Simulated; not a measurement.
# AlHO (singlet): PBE, r2SCAN, B97M-V, PBE0, B3LYP, wB97M-V, B2PLYP, RPA-PBE over vertical spin and charge gaps, 6-31G

Aim: run AlHO (singlet) with these functionals over vertical spin and charge gaps, and hold them against the top wave-function level at the same points.

The runs use an electronic-structure code, Gaussian basis; 6-31G, all electrons in the functionals, frozen cores in the correlation of double hybrids and RPA.

The runs, in order: PBE, r2SCAN, B97M-V, PBE0, B3LYP, wB97M-V, B2PLYP, RPA-PBE, at charge 0, singlet; charge 0, triplet; charge 1, doublet (not every functional at every point).

14 further runs of the same task are left out: 6 for a known fault of the program, 2 that didn't finish, 6 set aside as unsound or not needed.

## Step 1: The system

The geometry is a PBE0/def2-TZVP stationary point (not a proven minimum).

3 atoms, charge 0, spin multiplicity 1.

Atoms are counted from 1 here; the program's logs count them from 0.

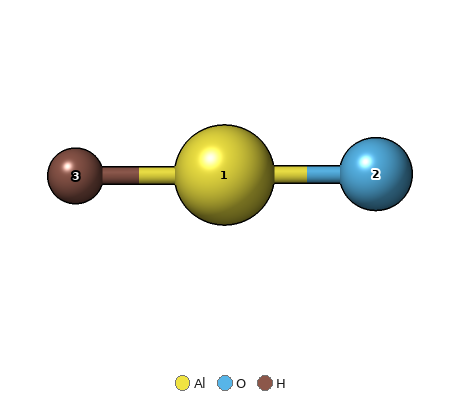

The structure; aluminium yellow, oxygen blue, hydrogen brown; atoms are numbered from 1 in the order of the file.

Geometry (Å):

```xyz
3
charge 0, multiplicity 1
Al    0.0000    0.0000    0.0085
O     0.0000    0.0000   -1.5853
H     0.0000    0.0000    1.5768
```

No dispersion term is added; B97M-V, wB97M-V hold VV10 nonlocal correlation. B3LYP takes the VWN-RPA correlation.

The geometry shown and the zero of energy belong to the point charge 0, singlet. The yardstick, FCI, and other wave-function levels (R restricted, U unrestricted, valence and pair active spaces) come from earlier runs.

## Step 2: PBE, charge 0, singlet

File in.yaml:

```yaml
crystal:
  periodic: [false, false, false]
  atoms:
    - {symbol: Al, position_ang: [0.000000, 0.000000, 0.008471]}
    - {symbol: O, position_ang: [0.000000, 0.000000, -1.585277]}
    - {symbol: H, position_ang: [0.000000, 0.000000, 1.576806]}
basis:
  gaussian: {orbitals: 6-31G}
hamiltonian: {xc: {name: PBE}}
output: {orbitals: {seedname: orbitals}}
```

Launch:

```
$ dft run in.yaml --threads 1 --pin off --events-out ev --progress --plain --max-ram 2393MiB
```

Log:

```text
Functional definition: PBE
  name "PBE"
  cite "Perdew, Burke & Ernzerhof, Phys. Rev. Lett. 77, 3865 (1996) doi:10.1103/PhysRevLett.77.3865"
  parent pbe
  parameter kappa = 0.804
  parameter beta = 0.06672455060314922
  exchange = pbe_x(kappa = kappa, mu = beta*pi^2/3)
  correlation = pbe_c(beta = beta)
248 factors; integrals over basis functions are off by at most 1.1e-4 eV
mean field evaluation 1: about -8638.8527 eV, gradient 7.6e1 eV
mean field evaluation 2: about -8450.8815 eV, gradient 1.7e2 eV
mean field evaluation 4: about -8651.0287 eV, gradient 1.4e1 eV
mean field evaluation 8: about -8651.9265 eV, gradient 6.8e0 eV
mean field evaluation 16: about -8652.0275 eV, gradient 3.2e-4 eV
mean field -8652.02749695 eV, -317.9561459580 hartree, gradient 4.9e-5 eV, S^2 0.000000; 0 other end points of the search recorded, 0 dependent functions left out
reference -8652.02753411 eV, -317.9561473236 hartree; 11, 11 occupied and 13, 13 virtual orbitals, 248 factors
Total energy: -8652.02753411 eV, -317.9561473236 hartree
```

Wall time 0.42 s (1 thread of AMD EPYC 7R43, shared host).

## Step 3: PBE, charge 0, triplet

Edit in.yaml of step 2 so:

```diff
@@ -8,2 +8,3 @@
   gaussian: {orbitals: 6-31G}
+magnetization: {spin_polarized: true, initial_magnetization: 2}
 hamiltonian: {xc: {name: PBE}}
```

The command is unchanged.

Log (excerpt; [...] marks lines left out):

```text
Functional definition: PBE
  name "PBE"
  cite "Perdew, Burke & Ernzerhof, Phys. Rev. Lett. 77, 3865 (1996) doi:10.1103/PhysRevLett.77.3865"
  parent pbe
[...]
248 factors; integrals over basis functions are off by at most 1.1e-4 eV
[...]
mean field -8647.76826082 eV, -317.7996219173 hartree, gradient 4.7e-6 eV, S^2 2.001839; 14 other end points of the search recorded, 0 dependent functions left out
reference -8647.76829752 eV, -317.7996232661 hartree; 12, 10 occupied and 12, 14 virtual orbitals, 248 factors
Total energy: -8647.76829752 eV, -317.7996232661 hartree
```

Wall time 4.4 s (1 thread of AMD EPYC 7R43, shared host).

From the report: ⟨S²⟩ of the determinant 2.002 (pure triplet: 2.00).

From charge 0, singlet: +4.259 eV.

## Step 4: PBE, charge 1, doublet

Edit in.yaml of step 3 so:

```diff
@@ -8,3 +8,4 @@
   gaussian: {orbitals: 6-31G}
-magnetization: {spin_polarized: true, initial_magnetization: 2}
+total_charge: 1
+magnetization: {spin_polarized: true, initial_magnetization: 1}
 hamiltonian: {xc: {name: PBE}}
```

The command is unchanged.

Log:

```text
Functional definition: PBE
  name "PBE"
  cite "Perdew, Burke & Ernzerhof, Phys. Rev. Lett. 77, 3865 (1996) doi:10.1103/PhysRevLett.77.3865"
  parent pbe
  parameter kappa = 0.804
  parameter beta = 0.06672455060314922
  exchange = pbe_x(kappa = kappa, mu = beta*pi^2/3)
  correlation = pbe_c(beta = beta)
246 factors; integrals over basis functions are off by at most 1.1e-4 eV
mean field evaluation 1: about -8600.8794 eV, gradient 8.7e1 eV
mean field evaluation 2: about -8349.0415 eV, gradient 1.4e2 eV
mean field evaluation 4: about -8632.6817 eV, gradient 3.8e1 eV
mean field evaluation 8: about -8641.5422 eV, gradient 2.7e-1 eV
mean field evaluation 16: about -8641.5377 eV, gradient 3.8e-5 eV
mean field evaluation 32: about -8641.5377 eV, gradient 7.3e-3 eV
mean field evaluation 64: about -8641.4117 eV, gradient 2.9e0 eV
mean field -8641.53770255 eV, -317.5706531239 hartree, gradient 3.8e-5 eV, S^2 0.752377; 7 other end points of the search recorded, 0 dependent functions left out
reference -8641.53774243 eV, -317.5706545897 hartree; 11, 10 occupied and 13, 14 virtual orbitals, 246 factors
Total energy: -8641.53774243 eV, -317.5706545897 hartree
```

It took 2.2 s on 1 thread of AMD EPYC 7R43, shared host.

From the report: ⟨S²⟩ of the determinant 0.752 (pure doublet: 0.75).

From charge 0, singlet: +10.490 eV.

## Step 5: r2SCAN, charge 0, singlet

Edit in.yaml of step 4 so:

```diff
@@ -8,5 +8,3 @@
   gaussian: {orbitals: 6-31G}
-total_charge: 1
-magnetization: {spin_polarized: true, initial_magnetization: 1}
-hamiltonian: {xc: {name: PBE}}
-output: {orbitals: {seedname: orbitals}}
+hamiltonian: {xc: {name: r2SCAN}}
+output: {forces: true}
```

The command is unchanged.

Log (excerpt; [...] marks lines left out):

```text
Functional definition: r2SCAN
  name "r2SCAN"
  cite "Furness, Kaplan, Ning, Perdew & Sun, J. Phys. Chem. Lett. 11, 8208 (2020) doi:10.1021/acs.jpclett.0c02405"
  cite "Furness, Kaplan, Ning, Perdew & Sun, J. Phys. Chem. Lett. 11, 9248 (2020) doi:10.1021/acs.jpclett.0c03077"
  parent r2scan
[...]
248 factors; integrals over basis functions are off by at most 1.1e-4 eV
[...]
mean field -8656.00115175 eV, -318.1021750784 hartree, gradient 1.3e-5 eV, S^2 0.000000; 0 other end points of the search recorded, 0 dependent functions left out
[...]
reference -8656.00116417 eV, -318.1021755350 hartree; 11, 11 occupied and 13, 13 virtual orbitals, 248 factors
Total energy: -8656.00116417 eV, -318.1021755350 hartree
Atom 0 at     0.000000     0.000000     0.008471 Å, force    -0.000000     0.000000     2.733558 eV/Å
Atom 1 at     0.000000     0.000000    -1.585277 Å, force    -0.000000    -0.000000    -2.956748 eV/Å
Atom 2 at     0.000000     0.000000     1.576806 Å, force     0.000000    -0.000000     0.223190 eV/Å
Dipole moment:     0.000000     0.000000     0.860679 e Å
```

Run time: 1 s. Hardware: 1 thread of AMD EPYC 7R43, shared host.

## Step 6: r2SCAN, charge 0, triplet

Edit in.yaml of step 5 so:

```diff
@@ -8,3 +8,3 @@
   gaussian: {orbitals: 6-31G}
+magnetization: {spin_polarized: true, initial_magnetization: 2}
 hamiltonian: {xc: {name: r2SCAN}}
-output: {forces: true}
```

The command is unchanged.

Log (excerpt; [...] marks lines left out):

```text
Functional definition: r2SCAN
  name "r2SCAN"
  cite "Furness, Kaplan, Ning, Perdew & Sun, J. Phys. Chem. Lett. 11, 8208 (2020) doi:10.1021/acs.jpclett.0c02405"
  cite "Furness, Kaplan, Ning, Perdew & Sun, J. Phys. Chem. Lett. 11, 9248 (2020) doi:10.1021/acs.jpclett.0c03077"
  parent r2scan
[...]
248 factors; integrals over basis functions are off by at most 1.1e-4 eV
[...]
mean field -8651.92721294 eV, -317.9524605887 hartree, gradient 1.3e-6 eV, S^2 2.005564; 14 other end points of the search recorded, 0 dependent functions left out
reference -8651.92722902 eV, -317.9524611797 hartree; 12, 10 occupied and 12, 14 virtual orbitals, 248 factors
Total energy: -8651.92722902 eV, -317.9524611797 hartree
```

Wall time 8.5 s (1 thread of AMD EPYC 7R43, shared host).

From the report: ⟨S²⟩ of the determinant 2.006 (pure triplet: 2.00).

From charge 0, singlet: +4.074 eV.

## Step 7: r2SCAN, charge 1, doublet

Edit in.yaml of step 6 so:

```diff
@@ -8,3 +8,5 @@
   gaussian: {orbitals: 6-31G}
-magnetization: {spin_polarized: true, initial_magnetization: 2}
+total_charge: 1
+magnetization: {spin_polarized: true, initial_magnetization: 1}
 hamiltonian: {xc: {name: r2SCAN}}
+output: {forces: true}
```

Same command.

Log (excerpt; [...] marks lines left out):

```text
Functional definition: r2SCAN
  name "r2SCAN"
  cite "Furness, Kaplan, Ning, Perdew & Sun, J. Phys. Chem. Lett. 11, 8208 (2020) doi:10.1021/acs.jpclett.0c02405"
  cite "Furness, Kaplan, Ning, Perdew & Sun, J. Phys. Chem. Lett. 11, 9248 (2020) doi:10.1021/acs.jpclett.0c03077"
  parent r2scan
[...]
246 factors; integrals over basis functions are off by at most 1.1e-4 eV
[...]
mean field -8645.73271524 eV, -317.7248169970 hartree, gradient 9.1e-6 eV, S^2 0.753419; 6 other end points of the search recorded, 0 dependent functions left out
[...]
reference -8645.73273082 eV, -317.7248175696 hartree; 11, 10 occupied and 13, 14 virtual orbitals, 246 factors
Total energy: -8645.73273082 eV, -317.7248175696 hartree
Atom 0 at     0.000000     0.000000     0.008471 Å, force     0.000000     0.000000     7.567304 eV/Å
Atom 1 at     0.000000     0.000000    -1.585277 Å, force    -0.000000    -0.000000    -7.533323 eV/Å
Atom 2 at     0.000000     0.000000     1.576806 Å, force     0.000000    -0.000000    -0.033982 eV/Å
Dipole moment:     0.000000     0.000000     0.821962 e Å
```

Wall time 5.5 s (1 thread of AMD EPYC 7R43, shared host).

From the report: ⟨S²⟩ of the determinant 0.753 (pure doublet: 0.75).

From charge 0, singlet: +10.268 eV.

## Step 8: B97M-V, charge 0, singlet

Edit in.yaml of step 7 so:

```diff
@@ -8,5 +8,2 @@
   gaussian: {orbitals: 6-31G}
-total_charge: 1
-magnetization: {spin_polarized: true, initial_magnetization: 1}
-hamiltonian: {xc: {name: r2SCAN}}
-output: {forces: true}
+hamiltonian: {xc: {name: B97M-V}}
```

Same command.

Log (excerpt; [...] marks lines left out):

```text
Functional definition: B97M-V
  name "B97M-V"
  cite "Mardirossian & Head-Gordon, J. Chem. Phys. 142, 074111 (2015) doi:10.1063/1.4907719"
  cite "Becke, J. Chem. Phys. 107, 8554 (1997) doi:10.1063/1.475007"
  cite "Vydrov & Van Voorhis, J. Chem. Phys. 133, 244103 (2010) doi:10.1063/1.3521275"
  # Of w^i u^j: cxij and so on, Table III.
[...]
  gx(w, u) = cx00 + cx01*u + cx02*u^2 + (cx10 + cx11*u)*w
  gss(w, u) = css00 + css02*u^2 + css10*w + (css32*w^3 + css42*w^4)*u^2
  gos(w, u) = cos00 + cos01*u + cos03*u^3 + cos10*w + cos32*w^3*u^2
[...]
      + integral(e_c_pw_mod_opposite_spin*gos(b97_w_opposite, b97_u_opposite)) + vv10(b, c)
248 factors; integrals over basis functions are off by at most 1.1e-4 eV
[...]
mean field -8655.61629708 eV, -318.0880319301 hartree, gradient 1.2e-5 eV, S^2 0.000000; 0 other end points of the search recorded, 0 dependent functions left out
reference -8655.61635239 eV, -318.0880339628 hartree; 11, 11 occupied and 13, 13 virtual orbitals, 248 factors
Total energy: -8655.61635239 eV, -318.0880339628 hartree
```

Wall time 1.5 s (1 thread of AMD EPYC 7R43, shared host).

## Step 9: B97M-V, charge 0, triplet

Edit in.yaml of step 8 so:

```diff
@@ -8,2 +8,3 @@
   gaussian: {orbitals: 6-31G}
+magnetization: {spin_polarized: true, initial_magnetization: 2}
 hamiltonian: {xc: {name: B97M-V}}
```

Launched as before.

Log (excerpt; [...] marks lines left out):

```text
Functional definition: B97M-V
  name "B97M-V"
  cite "Mardirossian & Head-Gordon, J. Chem. Phys. 142, 074111 (2015) doi:10.1063/1.4907719"
  cite "Becke, J. Chem. Phys. 107, 8554 (1997) doi:10.1063/1.475007"
  cite "Vydrov & Van Voorhis, J. Chem. Phys. 133, 244103 (2010) doi:10.1063/1.3521275"
  # Of w^i u^j: cxij and so on, Table III.
[...]
  gx(w, u) = cx00 + cx01*u + cx02*u^2 + (cx10 + cx11*u)*w
  gss(w, u) = css00 + css02*u^2 + css10*w + (css32*w^3 + css42*w^4)*u^2
  gos(w, u) = cos00 + cos01*u + cos03*u^3 + cos10*w + cos32*w^3*u^2
[...]
      + integral(e_c_pw_mod_opposite_spin*gos(b97_w_opposite, b97_u_opposite)) + vv10(b, c)
248 factors; integrals over basis functions are off by at most 1.1e-4 eV
[...]
mean field -8651.66661011 eV, -317.9428836112 hartree, gradient 1.2e-6 eV, S^2 2.002672; 16 other end points of the search recorded, 0 dependent functions left out
reference -8651.66666428 eV, -317.9428856020 hartree; 12, 10 occupied and 12, 14 virtual orbitals, 248 factors
Total energy: -8651.66666428 eV, -317.9428856020 hartree
```

Run time: 17 s. Hardware: 1 thread of AMD EPYC 7R43, shared host.

From the report: ⟨S²⟩ of the determinant 2.003 (pure triplet: 2.00).

From charge 0, singlet: +3.950 eV.

## Step 10: PBE0, charge 0, singlet

Edit in.yaml of step 9 so:

```diff
@@ -8,3 +8,3 @@
   gaussian: {orbitals: 6-31G}
-magnetization: {spin_polarized: true, initial_magnetization: 2}
-hamiltonian: {xc: {name: B97M-V}}
+hamiltonian: {xc: {name: PBE0}}
+output: {forces: true, orbitals: {seedname: orbitals}}
```

The command is unchanged.

Log (excerpt; [...] marks lines left out):

```text
Functional definition: PBE0
  name "PBE0"
  cite "Adamo & Barone, J. Chem. Phys. 110, 6158 (1999) doi:10.1063/1.478522"
  cite "Perdew, Burke & Ernzerhof, Phys. Rev. Lett. 77, 3865 (1996) doi:10.1103/PhysRevLett.77.3865"
  parent pbe
[...]
248 factors; integrals over basis functions are off by at most 1.1e-4 eV
[...]
mean field -8652.22648152 eV, -317.9634585063 hartree, gradient 3.3e-5 eV, S^2 0.000000; 0 other end points of the search recorded, 0 dependent functions left out
[...]
reference -8652.22651011 eV, -317.9634595568 hartree; 11, 11 occupied and 13, 13 virtual orbitals, 248 factors
Total energy: -8652.22651011 eV, -317.9634595568 hartree
Atom 0 at     0.000000     0.000000     0.008471 Å, force    -0.000000    -0.000000     2.516988 eV/Å
Atom 1 at     0.000000     0.000000    -1.585277 Å, force     0.000000     0.000000    -2.717717 eV/Å
Atom 2 at     0.000000     0.000000     1.576806 Å, force     0.000000     0.000000     0.200728 eV/Å
Dipole moment:     0.000000     0.000000     0.910085 e Å
```

It took 0.48 s on 1 thread of AMD EPYC 7R43, shared host.

## Step 11: PBE0, charge 0, triplet

Edit in.yaml of step 10 so:

```diff
@@ -8,3 +8,4 @@
   gaussian: {orbitals: 6-31G}
+magnetization: {spin_polarized: true, initial_magnetization: 2}
 hamiltonian: {xc: {name: PBE0}}
-output: {forces: true, orbitals: {seedname: orbitals}}
+output: {orbitals: {seedname: orbitals}}
```

Same command.

Log (excerpt; [...] marks lines left out):

```text
Functional definition: PBE0
  name "PBE0"
  cite "Adamo & Barone, J. Chem. Phys. 110, 6158 (1999) doi:10.1063/1.478522"
  cite "Perdew, Burke & Ernzerhof, Phys. Rev. Lett. 77, 3865 (1996) doi:10.1103/PhysRevLett.77.3865"
  parent pbe
[...]
248 factors; integrals over basis functions are off by at most 1.1e-4 eV
[...]
mean field -8648.37814083 eV, -317.8220345941 hartree, gradient 7.5e-7 eV, S^2 2.003634; 6 other end points of the search recorded, 0 dependent functions left out
reference -8648.37816871 eV, -317.8220356190 hartree; 12, 10 occupied and 12, 14 virtual orbitals, 248 factors
Total energy: -8648.37816871 eV, -317.8220356190 hartree
```

It took 2.3 s on 1 thread of AMD EPYC 7R43, shared host.

From the report: ⟨S²⟩ of the determinant 2.004 (pure triplet: 2.00).

From charge 0, singlet: +3.848 eV.

## Step 12: PBE0, charge 1, doublet

Edit in.yaml of step 11 so:

```diff
@@ -8,4 +8,5 @@
   gaussian: {orbitals: 6-31G}
-magnetization: {spin_polarized: true, initial_magnetization: 2}
+total_charge: 1
+magnetization: {spin_polarized: true, initial_magnetization: 1}
 hamiltonian: {xc: {name: PBE0}}
-output: {orbitals: {seedname: orbitals}}
+output: {forces: true, orbitals: {seedname: orbitals}}
```

Launched as before.

Log (excerpt; [...] marks lines left out):

```text
Functional definition: PBE0
  name "PBE0"
  cite "Adamo & Barone, J. Chem. Phys. 110, 6158 (1999) doi:10.1063/1.478522"
  cite "Perdew, Burke & Ernzerhof, Phys. Rev. Lett. 77, 3865 (1996) doi:10.1103/PhysRevLett.77.3865"
  parent pbe
[...]
246 factors; integrals over basis functions are off by at most 1.1e-4 eV
[...]
mean field -8642.16445050 eV, -317.5936856862 hartree, gradient 1.6e-5 eV, S^2 0.752679; 4 other end points of the search recorded, 0 dependent functions left out
[...]
reference -8642.16447909 eV, -317.5936867370 hartree; 11, 10 occupied and 13, 14 virtual orbitals, 246 factors
Total energy: -8642.16447909 eV, -317.5936867370 hartree
Atom 0 at     0.000000     0.000000     0.008471 Å, force    -0.000000    -0.000000     7.475753 eV/Å
Atom 1 at     0.000000     0.000000    -1.585277 Å, force     0.000000     0.000000    -7.472346 eV/Å
Atom 2 at     0.000000     0.000000     1.576806 Å, force    -0.000000     0.000000    -0.003407 eV/Å
Dipole moment:     0.000000     0.000000     0.851923 e Å
```

It took 1.9 s on 1 thread of AMD EPYC 7R43, shared host.

From the report: ⟨S²⟩ of the determinant 0.753 (pure doublet: 0.75).

From charge 0, singlet: +10.062 eV.

## Step 13: B3LYP, charge 0, singlet

Edit in.yaml of step 12 so:

```diff
@@ -8,5 +8,2 @@
   gaussian: {orbitals: 6-31G}
-total_charge: 1
-magnetization: {spin_polarized: true, initial_magnetization: 1}
-hamiltonian: {xc: {name: PBE0}}
-output: {forces: true, orbitals: {seedname: orbitals}}
+hamiltonian: {xc: {name: B3LYP}}
```

Launched as before.

Log (excerpt; [...] marks lines left out):

```text
Functional definition: B3LYP
  name "B3LYP"
  cite "Stephens, Devlin, Chabalowski & Frisch, J. Phys. Chem. 98, 11623 (1994) doi:10.1021/j100096a001"
  cite "Becke, Phys. Rev. A 38, 3098 (1988) doi:10.1103/PhysRevA.38.3098"
  cite "Lee, Yang & Parr, Phys. Rev. B 37, 785 (1988) doi:10.1103/PhysRevB.37.785"
  cite "Vosko, Wilk & Nusair, Can. J. Phys. 58, 1200 (1980) doi:10.1139/p80-159"
[...]
248 factors; integrals over basis functions are off by at most 1.1e-4 eV
[...]
mean field -8658.32386348 eV, -318.1875331602 hartree, gradient 4.6e-6 eV, S^2 0.000000; 0 other end points of the search recorded, 0 dependent functions left out
reference -8658.32406229 eV, -318.1875404663 hartree; 11, 11 occupied and 13, 13 virtual orbitals, 248 factors
Total energy: -8658.32406229 eV, -318.1875404663 hartree
```

Run time: 0.42 s. Hardware: 1 thread of AMD EPYC 7R43, shared host.

## Step 14: B3LYP, charge 0, triplet

Edit in.yaml of step 13 so:

```diff
@@ -8,2 +8,3 @@
   gaussian: {orbitals: 6-31G}
+magnetization: {spin_polarized: true, initial_magnetization: 2}
 hamiltonian: {xc: {name: B3LYP}}
```

The command is unchanged.

Log (excerpt; [...] marks lines left out):

```text
Functional definition: B3LYP
  name "B3LYP"
  cite "Stephens, Devlin, Chabalowski & Frisch, J. Phys. Chem. 98, 11623 (1994) doi:10.1021/j100096a001"
  cite "Becke, Phys. Rev. A 38, 3098 (1988) doi:10.1103/PhysRevA.38.3098"
  cite "Lee, Yang & Parr, Phys. Rev. B 37, 785 (1988) doi:10.1103/PhysRevB.37.785"
  cite "Vosko, Wilk & Nusair, Can. J. Phys. 58, 1200 (1980) doi:10.1139/p80-159"
[...]
248 factors; integrals over basis functions are off by at most 1.1e-4 eV
[...]
mean field -8654.38988644 eV, -318.0429621704 hartree, gradient 8.1e-6 eV, S^2 2.003638; 8 other end points of the search recorded, 0 dependent functions left out
reference -8654.39008012 eV, -318.0429692881 hartree; 12, 10 occupied and 12, 14 virtual orbitals, 248 factors
Total energy: -8654.39008012 eV, -318.0429692881 hartree
```

Run time: 2.1 s. Hardware: 1 thread of AMD EPYC 7R43, shared host.

From the report: ⟨S²⟩ of the determinant 2.004 (pure triplet: 2.00).

From charge 0, singlet: +3.934 eV.

## Step 15: B3LYP, charge 1, doublet

Edit in.yaml of step 14 so:

```diff
@@ -8,3 +8,4 @@
   gaussian: {orbitals: 6-31G}
-magnetization: {spin_polarized: true, initial_magnetization: 2}
+total_charge: 1
+magnetization: {spin_polarized: true, initial_magnetization: 1}
 hamiltonian: {xc: {name: B3LYP}}
```

Launched as before.

Log (excerpt; [...] marks lines left out):

```text
Functional definition: B3LYP
  name "B3LYP"
  cite "Stephens, Devlin, Chabalowski & Frisch, J. Phys. Chem. 98, 11623 (1994) doi:10.1021/j100096a001"
  cite "Becke, Phys. Rev. A 38, 3098 (1988) doi:10.1103/PhysRevA.38.3098"
  cite "Lee, Yang & Parr, Phys. Rev. B 37, 785 (1988) doi:10.1103/PhysRevB.37.785"
  cite "Vosko, Wilk & Nusair, Can. J. Phys. 58, 1200 (1980) doi:10.1139/p80-159"
[...]
246 factors; integrals over basis functions are off by at most 1.1e-4 eV
[...]
mean field -8648.12576325 eV, -317.8127598894 hartree, gradient 2.9e-5 eV, S^2 0.752759; 4 other end points of the search recorded, 0 dependent functions left out
reference -8648.12596177 eV, -317.8127671849 hartree; 11, 10 occupied and 13, 14 virtual orbitals, 246 factors
Total energy: -8648.12596177 eV, -317.8127671849 hartree
```

It took 1.8 s on 1 thread of AMD EPYC 7R43, shared host.

From the report: ⟨S²⟩ of the determinant 0.753 (pure doublet: 0.75).

From charge 0, singlet: +10.198 eV.

(Continued in part 2 of 2.)
